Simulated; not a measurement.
# Density of states of BaZrS₃ by LDA and PBEsol

BaZrS₃ in the orthorhombic space group Pnma; a = 7.134 Å, b = 10.042 Å and c = 7.064 Å. The same cell was run with LDA and PBEsol. Each set counts from its own valence-band top. Curves are smoothed (Gaussian, σ = 0.1 eV).

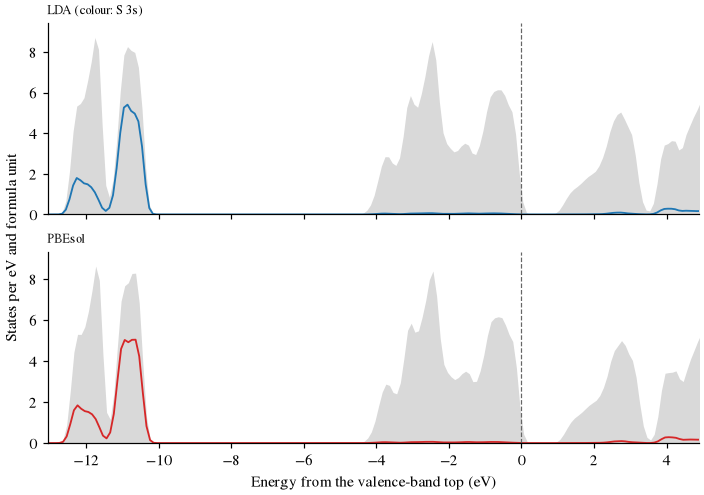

Means are taken over the group of filled bands that holds most of a shell.

| level | gap (eV) | mean energy of filled S 3s (eV) | mean energy of filled S 3p (eV) |
| --- | --- | --- | --- |
| LDA | 0.91 | −11.11 | −1.83 |
| PBEsol | 0.95 | −11.14 | −1.83 |

The gap is 0.04 eV wider with PBEsol. The mean energies in the table differ by less than 0.1 eV.

Values given without a source come from calculations.

Wall times of the underlying runs (SCF, bands and DOS, BaZrS3, 20 atoms, k-mesh 4×2×4, cutoff 420 eV, dense mesh 6×4×6), all on 4 threads of Arm Neoverse V2, shared host:

| level | wall time |
| --- | --- |
| LDA | 2.4 min |
| PBEsol | 2.4 min |
